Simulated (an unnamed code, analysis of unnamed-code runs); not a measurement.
# K2Se(111): segregation of V_Se

Question: does neutral V_Se prefer the (111) surface of K2Se or the inside, and by how much? The same defect is put at one site in each of several layers from the top towards the middle of one slab. Model: a cell of 36 host atoms with 1 Se taken out.

Main program and level: unnamed code; plane-wave PAW DFT, PBE; a slab with vacuum, neutral defects.

**1. The starting structure**

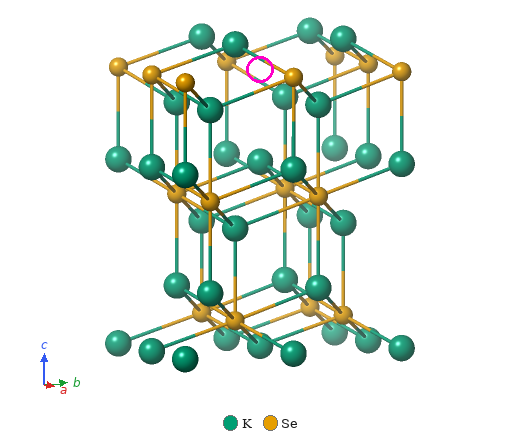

The starting structure, seen from the side, with the c axis up (potassium teal, selenium orange). A ring marks the centre wherever it is empty. Bonds to atoms that aren't drawn are left out. Some periodic images of atoms are drawn too.

The cell holds 35 atoms: 24 K and 11 Se. Cell: a = 10.850 Å, b = 10.850 Å, c = 24.000 Å, α = 90.0°, β = 90.0°, γ = 120.0°. It derives from K2Se (space group Fm-3m), repeated 2×2×1. Vacuum lies along c. Nearest the centre at fractional (0.501, 0.501, 0.688): K33 at 3.31 Å, K6 at 3.31 Å, K24 at 3.31 Å, K29 at 3.34 Å, K2 at 3.34 Å, K11 at 3.34 Å, K32 at 3.39 Å, Se25 at 5.42 Å.

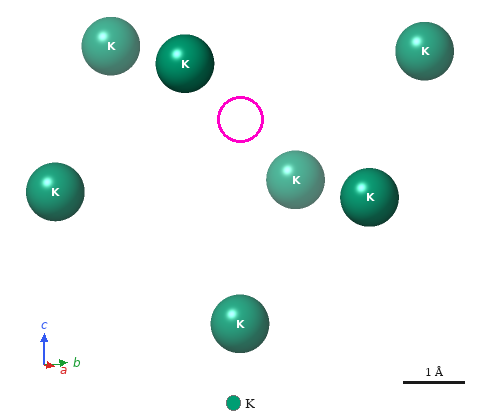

The atoms within 5 Å of the centre. A ring marks the centre wherever it is empty. Bonds to atoms that aren't drawn are left out.

Coordinates:

```xyz
35
Lattice="10.8497 0.0000 0.0000 -5.4249 9.3961 0.0000 0.0000 0.0000 24.0000" Properties=species:S:1:pos:R:3
K     0.0040    3.1418   10.8524
K     2.7186    1.5774   15.3576
K     0.0055    0.0081    6.3839
K     2.7180    1.5798    8.6339
K     0.0045    0.0110   13.1411
K     0.0063    3.1476   17.6048
Se    0.0050    0.0129   16.5268
Se    0.0049    3.1421    7.4651
Se    2.7177    1.5769   11.9954
K    -2.7078    7.8410   10.8503
K     0.0042    6.2795   15.3542
K    -2.7045    4.7099    6.3817
K     0.0056    6.2729    8.6349
K    -2.7071    4.7106   13.1391
K    -2.7090    7.8433   17.6111
Se   -2.7075    4.7130   16.5233
Se   -2.7077    7.8401    7.4673
Se    0.0043    6.2769   11.9951
K     5.4319    3.1446   10.8513
K     8.1438    1.5788   15.3607
K     5.4281    0.0089    6.3852
K     8.1407    1.5762    8.6321
K     5.4323    0.0129   13.1413
K     5.4290    3.1474   17.6048
Se    5.4308    0.0134   16.5263
Se    5.4310    3.1435    7.4670
Se    8.1423    1.5787   11.9966
K     2.7161    7.8438   10.8507
K     5.4292    6.2768   15.3536
K     2.7195    4.7086    6.3829
K     5.4302    6.2747    8.6348
K     2.7174    4.7085   13.1361
K     2.7172    7.8399   17.6085
Se    2.7165    7.8399    7.4674
Se    5.4282    6.2771   11.9950
```

The cell's shortest repeat is 10.8 Å.

**2. The clean slab**

The slab is cut stoichiometric, symmetric and without a dipole, at the in-plane lattice of the database's bulk structure, and all its atoms relax. Miller indices refer to pymatgen's conventional standard cell, whose axes can be ordered otherwise than in the space-group symbol.

File slab/input.yaml:

```yaml
crystal:
  lattice:
    - [5.424861, 0.0, 0.0]
    - [-2.71243, 4.698067, 0.0]
    - [0.0, 0.0, 24.0]
  atoms:
    - { symbol: K, position: [0.3333333, 0.6666667, 0.4538606] }
    - { symbol: K, position: [0.6666667, 0.3333333, 0.6384181] }
    - { symbol: K, position: [0.0, 0.0, 0.2693031] }
    - { symbol: K, position: [0.6666667, 0.3333333, 0.3615819] }
    - { symbol: K, position: [0.0, 0.0, 0.5461394] }
    - { symbol: K, position: [0.3333333, 0.6666667, 0.7306969] }
    - { symbol: Se, position: [0.0, 0.0, 0.6845575] }
    - { symbol: Se, position: [0.3333333, 0.6666667, 0.3154425] }
    - { symbol: Se, position: [0.6666667, 0.3333333, 0.5] }
basis:
  ecutwfc: 420
  xc_grid: 2
hamiltonian:
  xc: pbe
kpoints:
  mp_grid: { grid: [4, 4, 1] }
scf:
  occupations: { method: fermi_dirac, width: 0.01 }
  max_iter: 100
relax:
  f_tol: 0.01
  max_steps: 100
  random_displacement: { amplitude: 0.03, seed: 3437 }
output:
  forces: true
  eigenvalues: true
```

Command:

```console
$ dft run input.yaml --threads 4 --pin off --max-ram 18841MiB --backend cpu --events-out ev --progress --plain --runs-dir out
```

Numbers of over 12 decimals in the logs are rounded to 6 here.

Output:

```text
[... repeated set-up lines and file paths are left out, and long positions are rounded to six places ...]
The last accepted step is kept in <dir> (removed where the run ends without a failure and the disk answers)
Engine: dft, aarch64-unknown-linux-gnu
Pseudopotentials: kind: paw
Pseudopotential: K, paw, valence charge 9, recommended cutoff 420 eV (normal), K.paw
Pseudopotential: Se, paw, valence charge 16, recommended cutoff 420 eV (normal), Se.paw
Functional definition: PBE
  parameter kappa = 0.804
  parameter beta = 0.066725
  exchange = pbe_x(kappa = kappa, mu = beta*pi^2/3)
  correlation = pbe_c(beta = beta)
Crystal: 9 atoms, lattice volume = 611.673 Å³
Basis set: ecut = 420 eV, 11907 PW (Γ), exchange–correlation on 80×80×324 points (8 copies of the dense FFT grid, shifted against one another)
Bands: 62, of which v1, the nominal top of the filled ones, is band 51 counted from 1 (50 counted from 0)
Symmetry: 1 space group operations
k-points: 10 of 16 (time reversal used)
Non-local potential: K, projectors of the file, l = 0: 3, l = 1: 2, l = 2: 2
Non-local potential: Se, projectors of the file, l = 0: 2, l = 1: 2, l = 2: 3, l = 3: 1
PAW form: soft (Blöchl's): semilocal exchange-correlation on the pseudo side does not see the compensation charge
PAW one-centre angular grid: K, 110 points (default); XC on 64 Gauss nodes
PAW one-centre angular grid: Se, 590 points (default); XC on 64 Gauss nodes
Initial density: superposition of atomic densities (neutral atoms: chi_scale 0, normalization atom), corrected by the library's trained network
Initial wavefunctions: pseudopotential atomic-orbital guess
Functional: x = pbe(κ = 0.804, μ = 0.219515), c = pbe(β = 0.066725)
SCF iter   1: F=—  HF=-25643.406054 eV  |F-HF|=—  |Δ(HF+E_count)|=         —  Δρ=4.63e-4  dr2=1.11e-2  ethr=1.77e-3  ⟨swp⟩=10.2  Hψ=3050  notcnv=0  defer=2
preconditioner: auto → Resta (q_TF=auto, 2.024 Å⁻¹)  ε∞=1.8  [insulator: Δε(μ)=1.996 eV  Ē_g=13.255 eV  σ=0.010 eV  W_gap=1.00  n_scr=80 (ndim 8)  ℏωp=11.6 eV  f_vac=0.493  D(μ)=0.00/eV (n_scr^D=0)  ε∞_Penn≈1.8  vacuum switching on, ρ_ref=1.3e-2 e/Å³]
SCF iter   2: F=—  HF=-25643.407058 eV  |F-HF|=—  |Δ(HF+E_count)|=   1.00e-3  Δρ=2.35e-4  dr2=1.28e-3  ethr=1.09e-5  ⟨swp⟩=3.5  Hψ=1137  notcnv=0  defer=60
SCF iter   3: F=—  HF=-25643.408583 eV  |F-HF|=—  |Δ(HF+E_count)|=   1.53e-3  Δρ=9.97e-5  dr2=2.29e-4  ethr=1.25e-6  ⟨swp⟩=2.8  Hψ=720  notcnv=0  defer=60
SCF iter   4: F=—  HF=-25643.409268 eV  |F-HF|=—  |Δ(HF+E_count)|=   6.84e-4  Δρ=4.85e-5  dr2=5.60e-5  ethr=2.24e-7  ⟨swp⟩=2.8  Hψ=777  notcnv=0  defer=60
SCF iter   5: F=—  HF=-25643.409366 eV  |F-HF|=—  |Δ(HF+E_count)|=   9.85e-5  Δρ=1.39e-5  dr2=3.17e-6  ethr=5.49e-8  ⟨swp⟩=2.4  Hψ=914  notcnv=0  defer=60
[...]
SCF 1 converged in 8 iterations: F = -25643.409371 eV  dr2 = 1.08e-9
[...]
relax step   1: F+E_penalty+E_count = -25643.40937084 eV  Δ(F+E_penalty+E_count) = +0.000e0 eV  max|allowed force component| = 1.789e-1 eV/Å  Δτ_max = 0.0000 Å  (8 SCF iters, dr2 threshold 2.50e-6 eV, accepted)
[...]
relax step   2: F+E_penalty+E_count = -25643.42165041 eV  Δ(F+E_penalty+E_count) = -1.228e-2 eV  max|allowed force component| = 3.550e-2 eV/Å  Δτ_max = 0.0779 Å  (7 SCF iters, dr2 threshold 2.00e-6 eV, accepted)
[...]
relax step   4: F+E_penalty+E_count = -25643.42386042 eV  Δ(F+E_penalty+E_count) = -2.117e-4 eV  max|allowed force component| = 1.221e-3 eV/Å  Δτ_max = 0.0111 Å  (5 SCF iters, accepted)
SCF converged after 5 iterations
Free energy (F): -25643.423860 eV
Harris-Foulkes:  -25643.423860 eV  (|F-HF|=2.55e-9)
Internal energy: -25643.423860 eV  (E = F + TS)
E sigma→0 (E₀):  -25643.423860 eV
Fermi energy:    1.124514 eV
--- Per-component energies (eV) ---
  E_band       = -2222.823194
  E_kinetic    = 1881.132264
  E_local      = -43167.997406  (includes V_loc(G=0)·N_el)
  E_nonlocal   = -1711.649649
  E_hartree    = 20789.211662
  E_xc         = -1125.518190
  E_vxc        = -1286.314892  (∫ρ·V_xc dr)
  E_paw        = -10425.032752  (= ΣΔE_a)
  E_vpaw       = 483.584932  (= ΣTr[D̂ρ^β])
  E_aug_tail   = -0.001783  (compensation charges beyond the density's cutoff)
  E_ewald      = 8116.431992
  E_smearing   = -0.000000  (= −TS)
  E_closure    = -0.000000  (closes the sum)
  Σ components = -25643.423860   (vs F -25643.423860, Δ=0.00e0)
--- Forces (eV/Å), atoms counted from 1 ---
  atom   1  K     -0.00002378    -0.00000703    -0.00020119
  atom   2  K     -0.00007643     0.00000575    -0.00060128
  atom   3  K      0.00017689    -0.00002360     0.00122208
  atom   4  K      0.00012975     0.00001777     0.00051788
  atom   5  K     -0.00004932    -0.00001468     0.00010203
  atom   6  K     -0.00014207    -0.00001224    -0.00108834
  atom   7  Se    -0.00012209     0.00002812    -0.00019199
  atom   8  Se     0.00011182     0.00000634     0.00011287
  atom   9  Se    -0.00000523    -0.00000217     0.00013649
  max |Σ_I F_I| component: 8.53e-6 eV/Å
--- Band table (eV; the first three rows and the last of 10) ---
  k-point 0: bands = ["-44.7684", "-44.7672", "-44.7672", "-44.7651", [... 54 left out ...] "5.4286", "5.4291", "5.5063", "5.5064"]
  k-point 1: bands = ["-44.7684", "-44.7672", "-44.7672", "-44.7651", [... 54 left out ...] "5.1612", "5.2371", "5.5417", "5.7839"]
  [... further k-points left out ...]
--- Relaxed structure (4 steps of the walk, 4 accepted, 0 SCFs on fresh bases) ---
  F+E_penalty+E_count = -25643.42386042 eV   max|allowed force component| = 1.221e-3 eV/Å
  atoms:
    - { symbol: K, position: [0.335513, 0.669202, 0.452124] }
    - { symbol: K, position: [0.669050, 0.335857, 0.639913] }
    - { symbol: K, position: [0.001969, 0.002540, 0.265880] }
    - { symbol: K, position: [0.668679, 0.335867, 0.359704] }
    - { symbol: K, position: [0.002257, 0.002534, 0.547493] }
    - { symbol: K, position: [0.335757, 0.669190, 0.733732] }
    - { symbol: Se, position: [0.002408, 0.002521, 0.688578] }
    - { symbol: Se, position: [0.335319, 0.669203, 0.311039] }
    - { symbol: Se, position: [0.668885, 0.335868, 0.499807] }
```

Elapsed: 38 s, on 4 threads of Arm Neoverse V1, shared host; peak memory 1.2 GiB.

The steps of the relaxation:

```csv
step,energy less that of the first step (eV),largest force component (eV/Å)
1,0.0000,0.1789
2,-0.0123,0.0355
3,-0.0143,0.0147
4,-0.0145,0.0012
```

The atoms that moved most (Å, from the sites as typed, ahead of the random displacement, the mean shift of all atoms taken out):

```
atom      dx     dy      dz  length
 Se7   0.001  0.000   0.101   0.101
 Se8  -0.001  0.000  -0.101   0.101
  K3  -0.001  0.000  -0.078   0.078
  K6   0.001  0.000   0.077   0.077
  K2   0.001  0.000   0.040   0.041
  K4  -0.001  0.000  -0.040   0.040
  K5   0.000  0.000   0.037   0.037
  K1   0.000  0.000  -0.037   0.037
```

With the common shift taken out, atoms move by up to 0.10 Å from the bulk-cut sites, and by up to 0.10 Å along the normal.

On a dense mesh the slab's energy differs by under 1 meV an atom, so the sampling is kept; the layers are compared at one sampling, where most of this error should cancel, which was not tested.

**3. Does the supercell reconstruct?**

The clean supercell is relaxed from displaced atoms, since a reconstruction that only the larger cell allows would otherwise be counted to the defect.

File pristine.relax/input.yaml:

```yaml
crystal:
  lattice:
    - [10.849722, 0.0, 0.0]
    - [-5.42486, 9.396134, 0.0]
    - [0.0, 0.0, 24.0]
  atoms:
    - { symbol: K, position: [0.16775663, 0.33460114, 0.45212406] }
    - { symbol: K, position: [0.33452481, 0.16792848, 0.63991285] }
    - { symbol: K, position: [0.00098445, 0.00126981, 0.26587969] }
    - { symbol: K, position: [0.33433949, 0.16793364, 0.35970357] }
[... 26 atom lines left out ...]
    - { symbol: K, position: [0.83433949, 0.66793364, 0.35970357] }
    - { symbol: K, position: [0.5011287, 0.50126709, 0.54749287] }
    - { symbol: K, position: [0.66787856, 0.83459516, 0.73373159] }
    - { symbol: Se, position: [0.50120424, 0.50126047, 0.68857777] }
    - { symbol: Se, position: [0.66765956, 0.8346014, 0.31103853] }
    - { symbol: Se, position: [0.83444239, 0.66793399, 0.49980674] }
basis:
  ecutwfc: 420
  xc_grid: 2
hamiltonian:
  xc: pbe
kpoints:
  mp_grid: { grid: [2, 2, 1] }
scf:
  occupations: { method: fermi_dirac, width: 0.01 }
  max_iter: 100
output:
  forces: true
relax:
  f_tol: 0.015
  max_steps: 80
  random_displacement: { amplitude: 0.05, seed: 3446 }
```

Output:

```text
[...]
Crystal: 36 atoms, lattice volume = 2446.691 Å³
Basis set: ecut = 420 eV, 47721 PW (Γ), exchange–correlation on 150×150×324 points (8 copies of the dense FFT grid, shifted against one another)
Bands: 245, of which v1, the nominal top of the filled ones, is band 204 counted from 1 (203 counted from 0)
Symmetry: 1 space group operations
k-points: 4
[...]
SCF iter   1: F=—  HF=-102573.602052 eV  |F-HF|=—  |Δ(HF+E_count)|=         —  Δρ=4.80e-4  dr2=4.75e-2  ethr=1.77e-3  ⟨swp⟩=6.8  Hψ=4104  notcnv=0  defer=56
[...]
SCF iter   6: F=-102573.614641 eV  HF=-102573.614641 eV  |F-HF|=2.03e-8  |Δ(HF+E_count)|=   2.43e-6  Δρ=3.20e-6  dr2=4.45e-7  ethr=1.02e-9  ⟨swp⟩=2.0  Hψ=3191  notcnv=0
SCF 1 converged in 6 iterations: F = -102573.614641 eV  dr2 = 4.45e-7
[...]
- { symbol: Se, position: [0.001774, 0.002183, 0.688821] }
    - { symbol: Se, position: [0.168283, 0.335211, 0.311250] }
    - { symbol: Se, position: [0.335023, 0.168633, 0.500011] }
    - { symbol: K, position: [0.168300, 0.835297, 0.452298] }
    - { symbol: K, position: [0.335172, 0.669114, 0.639962] }
[...]
- { symbol: Se, position: [0.001873, 0.502398, 0.688675] }
    - { symbol: Se, position: [0.168268, 0.835208, 0.311342] }
    - { symbol: Se, position: [0.335040, 0.668839, 0.499999] }
[...]
- { symbol: Se, position: [0.501884, 0.002232, 0.688800] }
    - { symbol: Se, position: [0.668472, 0.335359, 0.311328] }
    - { symbol: Se, position: [0.835098, 0.168821, 0.500064] }
[...]
- { symbol: K, position: [0.501839, 0.501933, 0.266156] }
    - { symbol: K, position: [0.835016, 0.668608, 0.359986] }
    - { symbol: K, position: [0.501640, 0.501913, 0.547543] }
    - { symbol: K, position: [0.668260, 0.835186, 0.733890] }
    - { symbol: Se, position: [0.501780, 0.502260, 0.688607] }
    - { symbol: Se, position: [0.668188, 0.835185, 0.311348] }
    - { symbol: Se, position: [0.834962, 0.668863, 0.499995] }
[key lines of the parts left out:]
SCF converged after 7 iterations
Free energy (F): -102573.695357 eV
Fermi energy:    1.124507 eV
```

Wall time 2.1 min (4 threads); peak memory 9.2 GiB.

Atoms end at most 0.01 Å from the small cell's positions, so the small cell's structure is at least a local minimum.

(Part 1 of 2 ends here.)

[Logs are printed without paths, hosts, clocks, repeated set-up lines and the standing remarks that a program may print on its own settings, such as how far it seeks lower states.]

[Hosts, paths, dates, database ids (printed as entryN), source tags and the programs' standing remarks are cut or masked in the printed files.]

[Maps of the electrostatic potential energy from the unnamed code leave out the sawtooth potential of an applied field or a dipole correction, so their vacuum need not be flat.]
